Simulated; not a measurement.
# The substitutional impurity Na_Al in AlN (F-43m) at charge −2, part 2 of 2

Wanted: the geometry of Na_Al at charge −2 in AlN (F-43m), and the states that it brings. We take a cell of 54 host atoms with 1 Al taken out and 1 Na put in.

Plane-wave PAW DFT, r2SCAN; relaxation and single points of a defect supercell at fixed charge in a uniform background.

So far: Set-up; Relaxation, r2SCAN.

## (2) Relaxation, r2SCAN (continued)

Level of this step: plane-wave PAW DFT, r2SCAN; relaxation of all atoms of a defect supercell at fixed charge in a uniform background; PAW set soft_1.

The steps of the relaxation:

| step | energy less that of the first step (eV) | largest force component (eV/Å) |
| --- | --- | --- |
| 1 | 0.0000 | 4.0546 |
| 2 | -2.7940 | 2.2148 |
| 3 | -3.8949 | 0.2798 |
| 4 | -3.9146 | 0.0432 |
| 5 | -3.9148 | 0.0278 |
| 6 | -3.9151 | 0.0062 |

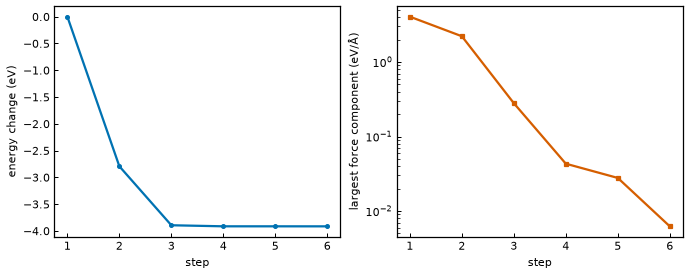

Energy and largest force along the relaxation.

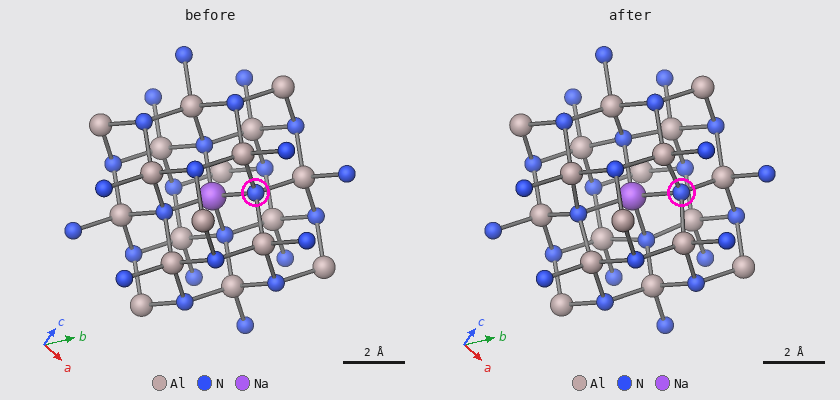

Before and after: the atoms that start within 5 Å of the centre. N36, which moves most, is ringed if it is among them.

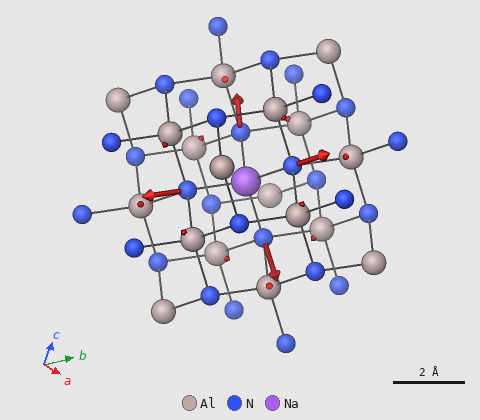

Displacements in the relaxation from the typed sites near the centre, exaggerated, the mean shift taken out; the longest in the cell stands for 0.24 Å.

The atoms that moved most (Å, from the sites as typed, ahead of the random displacement, the mean shift of all atoms taken out):

| atom | dx | dy | dz | length |
| --- | --- | --- | --- | --- |
| N36 | 0.140 | 0.140 | 0.140 | 0.243 |
| N34 | -0.136 | -0.136 | 0.138 | 0.237 |
| N18 | 0.138 | -0.136 | -0.136 | 0.236 |
| N30 | -0.136 | 0.138 | -0.136 | 0.236 |
| Al51 | 0.003 | -0.030 | -0.006 | 0.031 |
| Al21 | -0.030 | 0.003 | -0.005 | 0.031 |
| Al47 | 0.003 | -0.005 | -0.030 | 0.030 |
| Al25 | -0.030 | -0.006 | 0.003 | 0.030 |

The largest force component ends at 0.0062 eV/Å, within the tolerance of 0.02 eV/Å. The energy fell by 3.92 eV, counted from the randomly displaced start.

Neighbours of Na35 at the end:

| atom | distance (Å) |
| --- | --- |
| N30 | 2.127 |
| N34 | 2.127 |
| N18 | 2.128 |
| N36 | 2.138 |
| Al33 | 3.083 |
| Al17 | 3.083 |
| Al29 | 3.083 |
| Al51 | 3.083 |
| Al21 | 3.084 |
| Al5 | 3.084 |
| Al47 | 3.084 |
| Al53 | 3.084 |
| Al13 | 3.084 |
| Al23 | 3.084 |
| Al25 | 3.084 |
| Al31 | 3.084 |

## (3) Single point

The relaxed structure is kept and the sampling changed to a 2×2×2 shifted mesh. This run also reports how far each state near the gap is spread.

The sampling is now a 2×2×2 shifted mesh.

qm2.point/input.yaml reads:

```yaml
crystal:
  checkpoint: "../qm2.relax.run"
  host: checkpoint
total_charge: -2
basis:
  ecutwfc: 500
  xc_grid: 2
hamiltonian:
  xc: r2scan
  pseudopotentials: { kind: paw, paw: { folder: soft_1 } }
kpoints:
  mp_grid: { grid: [2, 2, 2], shift: [0.5, 0.5, 0.5] }
scf:
  occupations: { method: fermi_dirac, width: 0.01 }
  max_iter: 60
output:
  forces: true
  eigenvalues: true
  charged_corrections:
    epsilon: 4.64
    static_epsilon: 8.51
    defect_position: [0.333333, 0.666667, 0.666667]
  eigenstates: { localisation: true }
  populations: true
  band_densities: [{ bands: [v1, v1] }, { bands: [c1, c1] }]
  write_density: true
  write_potential: true
  volumetric_format: npy
  elf: true
checkpoint:
  read: "../qm2.relax.run"
  write: "../qm2.point.run"
  compress: false
  write_wavefunctions: false
  write_every: 100000
```

On the command line:

```
$ dft run input.yaml --threads 4 --pin off --max-ram 7536MiB --backend cpu --events-out ev --progress --plain --runs-dir out
```

Numbers of over 12 decimals in the logs are rounded to 6 here.

What it wrote:

```text
[...]
crystal.checkpoint: the structure is that of <dir>, a `relax` run, at its step 6: its result, under r2scan at a charge of -2 e; 54 atoms read, 0 with a starting moment; crystal.structure_sha256 for this input is
[...]
Crystal: 54 atoms, lattice volume = 563.102 Å³
Basis set: ecut = 500 eV, 14331 PW (Γ), exchange–correlation on 144×144×144 points (8 copies of the dense FFT grid, shifted against one another)
Bands: 166, of which v1, the nominal top of the filled ones, is band 112 counted from 1 (111 counted from 0)
Symmetry: 1 space group operations
[...]
k-points: 4 of 8 (time reversal used)
[...]
SCF iter   7: F=-25993.026737 eV  HF=-25993.026737 eV  |F-HF|=3.35e-9  |Δ(HF+E_count)|=   3.54e-8  Δρ=1.28e-6  dr2=8.65e-9  dr2_τ=8.05e-10  ethr=4.46e-11  ⟨swp⟩=16.5  Hψ=4687  notcnv=0
SCF 1 converged in 7 iterations: F = -25993.026737 eV  dr2 = 8.65e-9
[...]
SCF converged after 7 iterations
Free energy (F): -25993.026737 eV
[...]
Internal energy: -25993.026737 eV  (E = F + TS)
E sigma→0 (E₀):  -25993.026737 eV
Fermi energy:    9.415466 eV
[...]
--- Forces (eV/Å), atoms counted from 1 ---
  atom   1  Al     0.03981073     0.04601833     0.04756441
  atom   2  N     -0.04763617    -0.04158266    -0.03806726
  [... 15 atoms left out ...]
  atom  18  N     -0.08939650     0.02515698     0.02351620
  [... 2 atoms left out ...]
  atom  21  Al     0.06302648     0.02480546     0.03616967
  [... 1 atom left out ...]
  atom  23  Al     0.04495396     0.00632067     0.04334786
  [... 6 atoms left out ...]
  atom  30  N      0.02375499    -0.08621862     0.02192882
  atom  31  Al     0.04701899     0.04009042     0.00764595
  [... 2 atoms left out ...]
  atom  34  N      0.02093699     0.02585486    -0.08790532
  atom  35  Na     0.03553884     0.03398389     0.03613768
  atom  36  N     -0.12740099    -0.12262680    -0.12686870
  [... 14 atoms left out ...]
  atom  51  Al     0.02754585     0.05820708     0.03922836
  [... 1 atom left out ...]
  atom  53  Al     0.00787537     0.04347959     0.04580948
  [... 1 atom left out ...]
  max |Σ_I F_I| component: 1.64e-2 eV/Å
--- Charged-cell corrections in eV (Makov–Payne, q = -2.000 e, ε = 4.640 of the electrons, 8.510 with the ions) ---
[...]
E_corr1          = +2.170906  (monopole, q²α_M/2εL)
  F Makov-Payne    = n/a  (the rows are of the electrons' constant alone; dft place-levels tells what screens the charge)
[...]
--- Band table (eV) ---
[...]
[... further k-points left out ...]
--- Löwdin populations: 54 sites ---
  site symbol       q [e]
     0     Al      1.9107
     1      N      6.0584
  [... 15 atoms left out ...]
    17      N      6.1652
  [... 2 atoms left out ...]
    20     Al      1.9241
  [... 1 atom left out ...]
    22     Al      1.9235
  [... 6 atoms left out ...]
    29      N      6.1652
    30     Al      1.9235
  [... 2 atoms left out ...]
    33      N      6.1652
    34     Na      8.2131
    35      N      6.1652
  [... 14 atoms left out ...]
    50     Al      1.9241
  [... 1 atom left out ...]
    52     Al      1.9235
  [... 1 atom left out ...]
  spilling = 0.008120 (of n_electrons = 224.000000)
--- Band densities, each state counted as filled ---
  window                                       electrons  max residual (eV)  cut levels
  bands: [v1, v1]                               2.000000             1.0e-9           1
  bands: [c1, c1]                               2.000000             1.5e-4           0
```

The job ended after 78 s (4 threads of Arm Neoverse N1, shared host; peak memory 2.5 GiB; 5 min of CPU time).

In the SCF lines HF is the Harris–Foulkes energy and dr2 the Hartree energy of the density residual, in eV; the loop may stop once dr2 is under the threshold and the program's other checks hold. Hψ counts applications of the Hamiltonian.

Under r2SCAN at a 2×2×2 shifted mesh the largest force component on this structure is 0.13 eV/Å, so it isn't at rest in these settings.

States next to the filling edge at the first k-point, on the run's own zero (eigenstates.tsv). The participation number counts the atoms that a state is spread over, of 54; bands count from 0.

| spin | band | energy (eV) | occupation | participation | largest share on | share |
| --- | --- | --- | --- | --- | --- | --- |
| both | 106 | 6.366 | 2.00 | 17.0 | N30 | 0.11 |
| both | 107 | 6.481 | 2.00 | 22.4 | N36 | 0.13 |
| both | 108 | 6.482 | 2.00 | 22.4 | N36 | 0.13 |
| both | 109 | 7.582 | 2.00 | 3.5 | N36 | 0.52 |
| both | 110 | 7.817 | 2.00 | 4.4 | N30 | 0.43 |
| both | 111 | 7.817 | 2.00 | 4.4 | N34 | 0.34 |
| both | 112 | 11.678 | 0.00 | 47.7 | Al37 | 0.03 |
| both | 113 | 11.788 | 0.00 | 47.9 | Al1 | 0.03 |
| both | 114 | 11.789 | 0.00 | 47.9 | Al39 | 0.03 |
| both | 115 | 11.941 | 0.00 | 51.5 | N2 | 0.03 |
| both | 116 | 12.509 | 0.00 | 45.1 | Al41 | 0.03 |

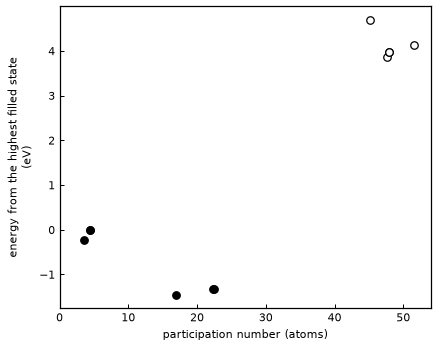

States next to the filling edge at the first k-point: energy against spread. Filled marks are occupied, open marks empty.

Under r2SCAN at the first k-point of a 2×2×2 shifted mesh, the highest filled state is spread over 4 of 54 atoms, and the lowest empty one, 3.86 eV above it, is spread over 48 of 54 atoms.

Valence electrons by atom (Löwdin), nearest atoms first, with the excess over far atoms of the same element, which can also hold differences between inequivalent host sites (the log counts sites from 0):

| atom | distance from the centre (Å) | electrons | excess |
| --- | --- | --- | --- |
| Na35 | 0.01 | 8.213 | - |
| N34 | 2.13 | 6.165 | 0.099 |
| N36 | 2.13 | 6.165 | 0.099 |
| N30 | 2.13 | 6.165 | 0.099 |
| N18 | 2.14 | 6.165 | 0.099 |
| Al53 | 3.07 | 1.924 | 0.015 |
| Al23 | 3.07 | 1.923 | 0.015 |
| Al51 | 3.08 | 1.924 | 0.016 |

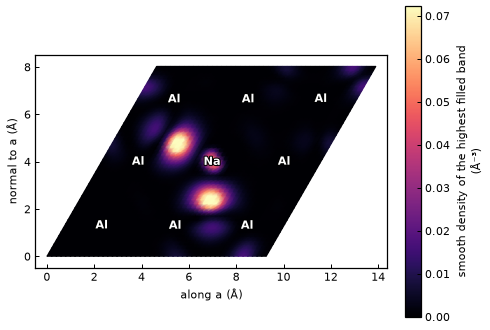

Smooth density of the highest filled band in the ac plane at fractional y = 0.667, through the centre, with atoms of Al and Na within 0.45 Å of it.

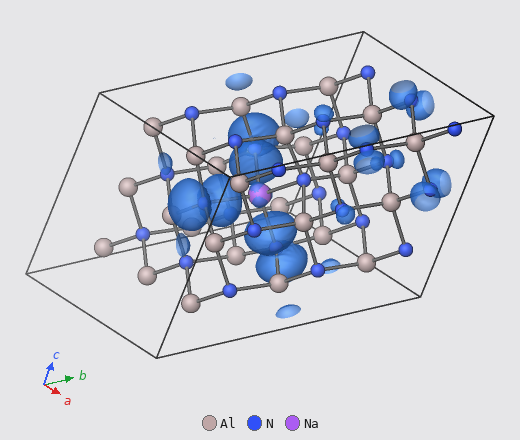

Surface of smooth density of the highest filled band = 0.023 Å⁻³, which holds about 70 % of the integral of its size.

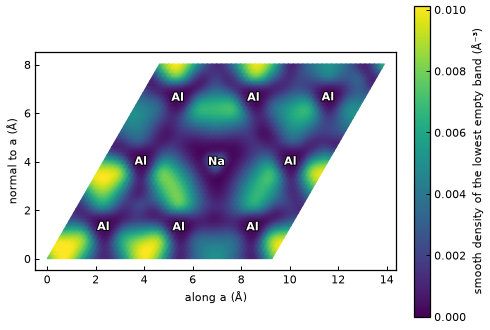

Smooth density of the lowest empty band in the ac plane at fractional y = 0.667, through the centre, with atoms of Al and Na within 0.45 Å of it.

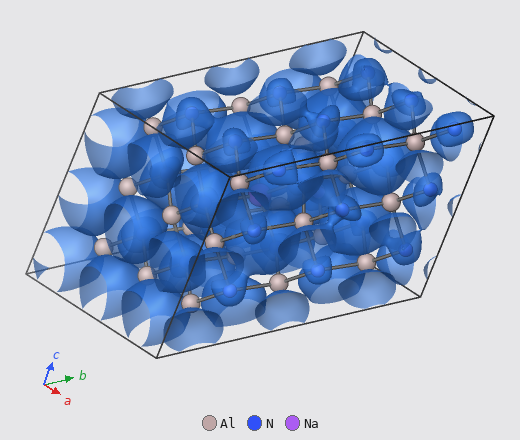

Surface of smooth density of the lowest empty band = 0.0037 Å⁻³, which holds about 70 % of the integral of its size.

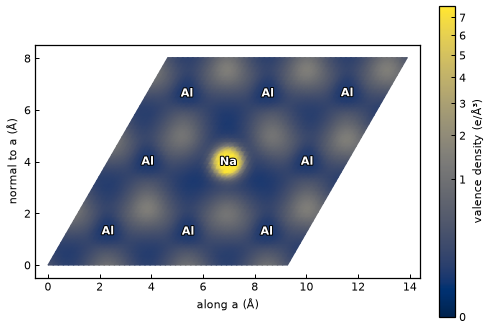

Valence density in the ac plane at fractional y = 0.667, through the centre, with atoms of Al and Na within 0.45 Å of it. It is the smooth field of the valence electrons, not physical close to the nuclei. The colour scale is stretched toward low values.

From the caveats of place-levels on the r2SCAN run of this state at a 2×2×2 shifted mesh, each cut to its opening words:

- charge −2: it parts from the run that its charge is read beside by 2 carriers, of which the mean alone is read, by its potential at epsilon 4.64, taken for that of held [...]
- charge −2: its alignment with the host at atomic sites is doubtful: the mean over the far sites moves by +0.3800 eV from their farther parts to their nearer, more than [...]

## (4) Outcome

```yaml
charge: −2
total_moment: none, the run has no spin polarisation
energy_gained_in_the_first_finished_relaxation_of_this_state_as_set_up: 3.92 eV, from the randomly displaced start
largest_displacement_from_the_ideal_sites: 0.24 Å
neighbours_of_na35: N 2.13, N 2.13, N 2.13, N 2.14, Al 3.08, Al 3.08, Al 3.08, Al 3.08, Al 3.08, Al 3.08, Al 3.08, Al 3.08, Al 3.08, Al 3.08 Å
correction_by_place_levels_image_charge_and_alignment_r2scan: 1.21 eV
move_of_na35_off_its_site: 0.00 Å
highest_filled_state_at_the_first_k_point: spread over 4 of 54 atoms
lowest_empty_state_at_the_first_k_point: 3.86 eV above it, spread over 48 of 54 atoms
```

In words: At charge −2 the cell relaxes by 3.92 eV from its start (a figure that depends in part on that start) in its first finished relaxation; after the last one (r2SCAN) atoms stand up to 0.24 Å from the ideal sites; at the first k-point the highest filled state is spread over 4 of 54 atoms and the lowest empty one lies 3.86 eV above it. place-levels (r2SCAN) holds charge −2 at 0 μB, and puts (−1/−2) at 1.94 eV above the valence top, with a gap of 3.92 eV. The energy fell by 3.915 eV from the randomly displaced start; against the sites as typed, N36 ends farthest off, by 0.24 Å, once the mean shift is taken out. Against a neutral run at the same places, place-levels reads the difference in charge as narrow (1.26 Å where it is widest against the cell, wide from 1.31 Å); the carrier so read can be that of either run. What this leaves open: r2SCAN makes the gap too small and tends to spread out bound carriers; force components of up to 0.13 eV/Å remain in a run at the final settings.

[Logs are printed without paths, hosts, clocks, repeated set-up lines and the standing remarks that a program may print on its own settings, such as how far it seeks lower states.]

[Hosts, paths, dates, database ids (printed as entryN), source tags and the programs' standing remarks are cut or masked in the printed files.]

[A defect's name tells the site on which it was built; relaxed atoms can leave that site.]

[For some hosts the program warned that the k-mesh of the response run may be too coarse for force constants and the static dielectric constant; such warnings are not shown here.]
